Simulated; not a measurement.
# GaH2 (doublet): correlated methods under varied settings at distance Ga1–H2 = 2.605 Å

Aim: run GaH2 (doublet) at one geometry under a spread of methods and options, and see what each costs and gives.

Computed with an electronic-structure code, Gaussian basis. Level: the settings change from run to run.

17 further runs of the same task are left out: 5 for a known fault of the program, 10 that didn't finish, 2 set aside as unsound or not needed.

## 1. What is computed

The geometry derives from a PBE0/def2-TZVP stationary point (not a proven minimum). One bond is set to the value named and the two fragments are kept rigid. No spin-orbit coupling is included. The filled d shell of Ga may be among the frozen orbitals whatever the setting's name suggests; the logs give the count.

3 atoms, charge 0, spin multiplicity 2.

Atoms are counted from 1 here; the program's logs count them from 0.

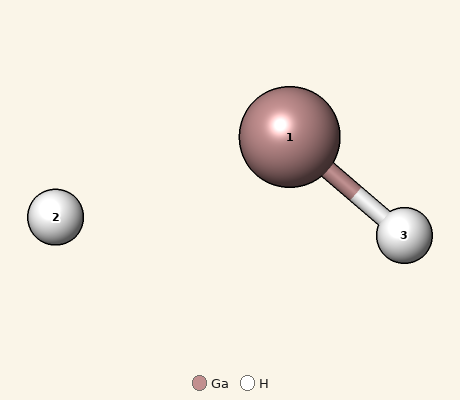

The structure; gallium pink, hydrogen white; atoms are numbered from 1 in the order of the file.

Coordinates:

```xyz
3

Ga    0.0000   -0.0293    0.0123
H     0.0000    1.2640   -2.2489
H     0.0000    0.7618    1.3955
```

## 2. HF/6-31G*

Input file in.yaml:

```yaml
crystal:
  periodic: [false, false, false]
  atoms:
    - {symbol: Ga, position_ang: [0.000000, -0.029286, 0.012338]}
    - {symbol: H, position_ang: [0.000000, 1.264048, -2.248925]}
    - {symbol: H, position_ang: [0.000000, 0.761788, 1.395450]}
basis:
  gaussian: {orbitals: "6-31G*", fitting: {mean_field: def2-universal-jkfit}, point_charges: [{charge: -1.00, position_ang: [2.783, 0.040, 0.753]}]}
magnetization: {spin_polarized: false, initial_magnetization: 1}
hamiltonian: {xc: hf}
scf: {lower_state_search: off}
output: {forces: true, orbitals: {seedname: orbitals}}
```

Command:

```
> dft run in.yaml --threads 1 --pin off --events-out ev --progress --plain --max-ram 2393MiB
```

What it wrote:

```text
Functional definition: HF
  name "HF"
  cite "Fock, Z. Phys. 61, 126 (1930) doi:10.1007/BF01340294"
  parent pbe
  exchange = exact_x
  correlation = 0
these checks for a lower state are left out or cut short: stability, starts, cluster_reference, orbital_swaps, neighbouring_geometries, increment
302 factors; integrals over basis functions are off by at most 1.5e-1 eV
mean field evaluation 1: about -52354.6564 eV, gradient 9.0e0 eV
mean field evaluation 2: about -52355.4020 eV, gradient 5.9e0 eV
mean field evaluation 4: about -52355.6091 eV, gradient 5.7e-1 eV
mean field evaluation 8: about -52355.6150 eV, gradient 9.7e-3 eV
mean field evaluation 16: about -52355.8846 eV, gradient 1.4e-5 eV
mean field -52355.88459175 eV, -1924.0432706537 hartree, gradient 2.9e-6 eV, S^2 0.750000; 0 other end points of the search recorded, 0 dependent functions left out
the calculation of the forces begins
reference -52355.88459175 eV, -1924.0432706537 hartree; 17, 16 occupied and 22, 23 virtual orbitals, 302 factors
Total energy: -52355.88459175 eV, -1924.0432706537 hartree
Atom 0 at     0.000000    -0.029286     0.012338 Å, force     1.181986    -0.484965    -0.340785 eV/Å
Atom 1 at     0.000000     1.264048    -2.248925 Å, force     0.001444     0.052160     0.002789 eV/Å
Atom 2 at     0.000000     0.761788     1.395450 Å, force    -0.225868     0.520176     0.706266 eV/Å
Dipole moment:     0.418538     0.039546     0.258669 e Å
Checks for a lower state left out: stability, starts, cluster_reference, orbital_swaps, neighbouring_geometries, increment
```

Wall time 0.21 s (1 thread of AMD EPYC 9R45, shared host).

## 3. MP2 on UHF/6-31G

Input file in.yaml:

```yaml
crystal:
  periodic: [false, false, false]
  atoms:
    - {symbol: Ga, position_ang: [0.000000, -0.029286, 0.012338]}
    - {symbol: H, position_ang: [0.000000, 1.264048, -2.248925]}
    - {symbol: H, position_ang: [0.000000, 0.761788, 1.395450]}
basis:
  gaussian: {orbitals: 6-31G}
magnetization: {spin_polarized: true, initial_magnetization: 1}
correlation: {method: mp2, electrons: outside_noble_gas}
scf: {lower_state_search: off}
output: {forces: true}
```

Launched as before.

What it wrote, shortened:

```text
Functional definition: HF
  name "HF"
  cite "Fock, Z. Phys. 61, 126 (1930) doi:10.1007/BF01340294"
  parent pbe
[...]
318 factors; integrals over basis functions are off by at most 6.3e-4 eV
[...]
mean field -52353.82592278 eV, -1923.9676159643 hartree, gradient 2.2e-6 eV, S^2 0.947730; 0 other end points of the search recorded, 0 dependent functions left out
14 core orbitals not correlated: weight in the atoms' cores, before any rotation towards them, 0.997 or more for the frozen orbitals, at most 0.001 for the correlated occupied ones
reference -52353.82592278 eV, -1923.9676159643 hartree; 3, 2 occupied and 16, 17 virtual orbitals, 318 factors
second order -0.75194967 eV of doubles, -0.00000000 eV of singles
[...]
Total energy: -52354.57787245 eV, -1923.9952496049 hartree
Atom 0 at     0.000000    -0.029286     0.012338 Å, force     0.000000    -0.259398    -1.409013 eV/Å
Atom 1 at     0.000000     1.264048    -2.248925 Å, force     0.000000    -0.283412     0.551507 eV/Å
Atom 2 at     0.000000     0.761788     1.395450 Å, force    -0.000000     0.542810     0.857505 eV/Å
Dipole moment:    -0.000000    -0.046128     0.187508 e Å
Checks for a lower state left out: starts, cluster_reference, orbital_swaps, neighbouring_geometries, increment
```

Wall time 0.36 s (1 thread of AMD EPYC 9R45, shared host).

From the report: ⟨S²⟩ of the determinant 0.948 (pure doublet: 0.75).

## 4. BCCD on ROHF/def2-mTZVP

Input file in.yaml:

```yaml
crystal:
  periodic: [false, false, false]
  atoms:
    - {symbol: Ga, position_ang: [0.000000, -0.029286, 0.012338]}
    - {symbol: H, position_ang: [0.000000, 1.264048, -2.248925]}
    - {symbol: H, position_ang: [0.000000, 0.761788, 1.395450]}
basis:
  gaussian: {orbitals: def2-mTZVP}
magnetization: {spin_polarized: false, initial_magnetization: 1}
correlation: {method: bccd, electrons: outside_noble_gas}
accuracy: high
```

The command is unchanged.

What it wrote, shortened:

```text
Functional definition: HF
  name "HF"
  cite "Fock, Z. Phys. 61, 126 (1930) doi:10.1007/BF01340294"
  parent pbe
[...]
692 factors; integrals over basis functions are off by at most 4.3e-9 eV
[...]
mean field -52362.62568459 eV, -1924.2910012463 hartree, gradient 2.0e-8 eV, S^2 0.750000; 3 other end points of the search recorded, 0 dependent functions left out
[...]
determinant -52362.62568459 eV, -1924.2910012463 hartree, with singles and doubles -52364.55908758 eV, -1924.3620524957 hartree
determinant -52359.58480522 eV, -1924.1792509906 hartree, with singles and doubles -52362.75973653 eV, -1924.2959275642 hartree
14 core orbitals not correlated: weight in the atoms' cores, before any rotation towards them, 0.999 or more for the frozen orbitals, at most 0.001 for the correlated occupied ones
reference -52362.62568459 eV, -1924.2910012463 hartree; 3, 2 occupied and 25, 26 virtual orbitals, 692 factors
second order -1.25695010 eV of doubles, -0.03693005 eV of singles
cycle   1  -1.95740383 eV  change   -9.5e-2 eV  update   3.7e-2
[...]
cycle  31  -1.96076440 eV  change   1.4e-10 eV  update  1.6e-10
Total energy: -52364.58644899 eV, -1924.3630580089 hartree
```

It took 2.5 s on 1 thread of AMD EPYC 9R45, shared host.

From the report: correlation -1.9608 eV; largest double amplitude 0.10.

## 5. CASSCF(5,5)/6-31G

in.yaml: that of step 4 with these lines changed.

```diff
@@ -7,5 +7,5 @@
 basis:
-  gaussian: {orbitals: def2-mTZVP}
+  gaussian: {orbitals: 6-31G}
 magnetization: {spin_polarized: false, initial_magnetization: 1}
-correlation: {method: bccd, electrons: outside_noble_gas}
-accuracy: high
+correlation: {active_space: {window: {electrons: 5, orbitals: 5}}}
+output: {forces: true}
```

Launched as before.

What it wrote, shortened:

```text
Functional definition: HF
  name "HF"
  cite "Fock, Z. Phys. 61, 126 (1930) doi:10.1007/BF01340294"
  parent pbe
[...]
318 factors; integrals over basis functions are off by at most 6.3e-4 eV
[...]
mean field -52353.58999203 eV, -1923.9589456694 hartree, gradient 2.3e-6 eV, S^2 0.750000; 1 other end points of the search recorded, 0 dependent functions left out
reference -52353.58999203 eV, -1923.9589456694 hartree; 17, 16 occupied and 16, 17 virtual orbitals, 318 factors
state -52354.64696791 eV, -1923.9977888164 hartree
[...]
Total energy: -52354.64696791 eV, -1923.9977888164 hartree
Atom 0 at     0.000000    -0.029286     0.012338 Å, force    -0.000000     0.033645    -1.834057 eV/Å
Atom 1 at     0.000000     1.264048    -2.248925 Å, force     0.000000    -0.552812     1.029831 eV/Å
Atom 2 at     0.000000     0.761788     1.395450 Å, force     0.000000     0.519167     0.804227 eV/Å
Dipole moment:     0.000000    -0.119008     0.253146 e Å
```

Wall time 0.7 s (1 thread of AMD EPYC 9R45, shared host).

From the report: 100 determinants; active occupations 1.98, 1.87, 1.01, 0.12, 0.03.

## 6. CASSCF(5,8)/cc-pVDZ

in.yaml: that of step 5 with these lines changed.

```diff
@@ -7,5 +7,5 @@
 basis:
-  gaussian: {orbitals: 6-31G}
+  gaussian: {orbitals: cc-pVDZ}
 magnetization: {spin_polarized: false, initial_magnetization: 1}
-correlation: {active_space: {window: {electrons: 5, orbitals: 5}}}
+correlation: {active_space: {window: {electrons: 5, orbitals: 8}}}
 output: {forces: true}
```

Same command.

What it wrote, shortened:

```text
Functional definition: HF
  name "HF"
  cite "Fock, Z. Phys. 61, 126 (1930) doi:10.1007/BF01340294"
  parent pbe
[...]
408 factors; integrals over basis functions are off by at most 9.8e-4 eV
[...]
mean field -52361.80034868 eV, -1924.2606707110 hartree, gradient 3.4e-6 eV, S^2 0.750000; 1 other end points of the search recorded, 0 dependent functions left out
reference -52361.80034868 eV, -1924.2606707110 hartree; 17, 16 occupied and 20, 21 virtual orbitals, 408 factors
state -52363.42372251 eV, -1924.3203285989 hartree
[...]
Total energy: -52363.42372251 eV, -1924.3203285989 hartree
Atom 0 at     0.000000    -0.029286     0.012338 Å, force    -0.000000    -0.123481    -1.315917 eV/Å
Atom 1 at     0.000000     1.264048    -2.248925 Å, force    -0.000000    -0.322860     0.610092 eV/Å
Atom 2 at     0.000000     0.761788     1.395450 Å, force    -0.000000     0.446341     0.705825 eV/Å
Dipole moment:    -0.000000    -0.081554     0.134885 e Å
```

Wall time 7 s (1 thread of AMD EPYC 9R45, shared host).

From the report: 1,568 determinants; active occupations 1.96, 1.87, 1.00, 0.09, 0.04, 0.02, 0.01, 0.01.

## 7. BCCD(T) on ROHF/aug-cc-pVDZ

in.yaml: that of step 6 with these lines changed.

```diff
@@ -7,5 +7,5 @@
 basis:
-  gaussian: {orbitals: cc-pVDZ}
+  gaussian: {orbitals: aug-cc-pVDZ}
 magnetization: {spin_polarized: false, initial_magnetization: 1}
-correlation: {active_space: {window: {electrons: 5, orbitals: 8}}}
+correlation: {method: bccd_t, electrons: valence}
 output: {forces: true}
```

Launched as before.

What it wrote, shortened:

```text
Functional definition: HF
  name "HF"
  cite "Fock, Z. Phys. 61, 126 (1930) doi:10.1007/BF01340294"
  parent pbe
[...]
576 factors; integrals over basis functions are off by at most 5.2e-4 eV
[...]
mean field -52361.82159887 eV, -1924.2614516410 hartree, gradient 1.3e-6 eV, S^2 0.750000; 3 other end points of the search recorded, 0 dependent functions left out
[...]
determinant -52361.82159887 eV, -1924.2614516410 hartree, with singles and doubles -52364.62553608 eV, -1924.3644944329 hartree
determinant -52358.81049653 eV, -1924.1507956710 hartree, with singles and doubles -52362.74278351 eV, -1924.2953045520 hartree
9 core orbitals not correlated: weight in the atoms' cores, before any rotation towards them, 1.000 or more for the frozen orbitals, at most 0.000 for the correlated occupied ones
reference -52361.82159887 eV, -1924.2614516410 hartree; 8, 7 occupied and 37, 38 virtual orbitals, 576 factors
second order -2.05085950 eV of doubles, -0.03711074 eV of singles
cycle   1  -2.84802214 eV  change   -1.5e-1 eV  update   4.0e-2
[...]
cycle  17  -2.85474782 eV  change   -1.4e-6 eV  update   1.5e-6
perturbative correction -0.10025730 eV, -0.0036843879 hartree
[...]
Total energy: -52364.77660399 eV, -1924.3700460763 hartree
Atom 0 at     0.000000    -0.029286     0.012338 Å, force    -0.000000     0.171418    -1.367611 eV/Å
Atom 1 at     0.000000     1.264048    -2.248925 Å, force     0.000000    -0.480999     0.864029 eV/Å
Atom 2 at     0.000000     0.761788     1.395450 Å, force     0.000000     0.309581     0.503582 eV/Å
Dipole moment:     0.000000    -0.146576     0.210116 e Å
```

Run time: 11 s. Hardware: 1 thread of AMD EPYC 9R45, shared host; peak memory 0.3 GiB.

From the report: correlation -2.9550 eV; largest double amplitude 0.06.

## 8. The runs in one table

```
                            level         correlated  functions  energy (eV)    time
HF/6-31G* (beside a point charge)                            39  -52355.8846  0.21 s
                 MP2 on UHF/6-31G  outside noble gas         33  -52354.5779  0.36 s
          BCCD on ROHF/def2-mTZVP  outside noble gas         42  -52364.5864   2.5 s
                CASSCF(5,5)/6-31G                            33  -52354.6470   0.7 s
              CASSCF(5,8)/cc-pVDZ                            37  -52363.4237     7 s
      BCCD(T) on ROHF/aug-cc-pVDZ            valence         54  -52364.7766    11 s
```

## 9. Results

| quantity | value |
| --- | --- |
| runs | 6 |
| quickest | HF/6-31G* (beside a point charge), 0.21 s |
| slowest | BCCD(T) on ROHF/aug-cc-pVDZ, 11 s |

**Reading.** Total energies in different bases, with other cores or another treatment of relativity can't be set against each other. BCCD(T) on ROHF/aug-cc-pVDZ took 50 times as long as HF/6-31G* (beside a point charge); the jobs differ in more than the method.
